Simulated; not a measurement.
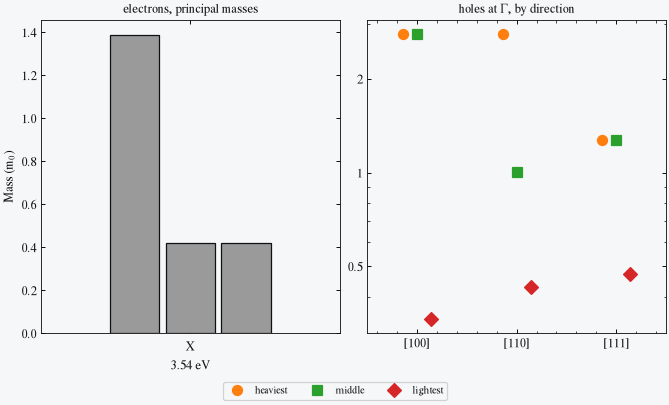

Effective masses at the band extrema of rocksalt CaO, space group Fm-3m, 2 atoms in the primitive cell, in a cell relaxed beforehand (cubic a = 4.767 Å), in units of the free-electron mass, from finite differences of the levels. Left, the three principal masses of each conduction valley, with its energy above the valence top; right, the masses of the bands that meet at the valence top.

Method: PBEsol, all-electron LAPW, no spin polarisation, no spin-orbit coupling, 8×8×8 k mesh, fixed occupations.

> What are the masses of the lowest valley?

It lies at X, 3.54 eV above the valence top, with one mass of 1.39 and two of 0.419. Its 3 equivalent valleys give a density-of-states mass N^(2/3) (m1 m2 m3)^(1/3) = 1.3, and averaged over them a conductivity mass 3/(1/m1 + 1/m2 + 1/m3) = 0.546.

> How do the hole masses depend on direction?

Along [100] 2.78, 2.78 and 0.338; along [110] 2.78, 1.01 and 0.431; along [111] 1.28, 1.28 and 0.474.

LDA, GGA and most meta-GGA functionals understate gaps. Without spin-orbit coupling the bands that meet at the top aren't the heavy and light holes of experiment. An understated gap makes light masses too light.

Run time: a run of the calculation behind this (2 atoms in its input) took 5.8 s of wall time on one thread of Arm Neoverse V1, with a peak memory of 0.23 GiB. Launch command: `dft run input.yaml --threads 1 --pin off --max-ram 3072MiB --backend cpu --events-out ev --progress --plain --runs-dir out`. The host was shared, and the program was a development build.
